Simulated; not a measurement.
# Relaxation around Te on the O site in BaZrO₃

Te on the O site in BaZrO₃, a crystal with space group Pm3̄m: neutral, in a supercell of 40 atoms. The atoms were relaxed with PBE.

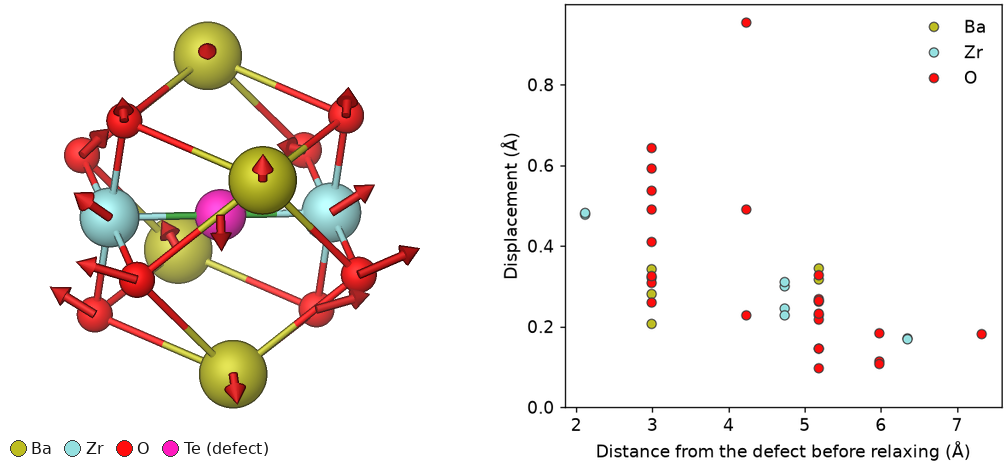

Left: the surroundings of the defect before relaxing, with arrows 2 times as long as the displacements. Right: how far each other atom moves.

The nearest neighbours of the Te atom are two Zr. Their distance from it grows from 2.11 to 2.57 Å on average. Te itself leaves the site's centre by 0.34 Å. The largest displacement of another atom is 0.96 Å; beyond 4.2 Å, half the shortest distance between a defect and its periodic image, no atom moves by more than 0.35 Å.

Run time: 26 s on 4 threads of Intel Xeon 6975P-C (Granite Rapids), shared host (relaxation of atoms, PBE, Ba8Zr8TeO23, 40 atoms, k-mesh 1×1×1, cutoff 420 eV).
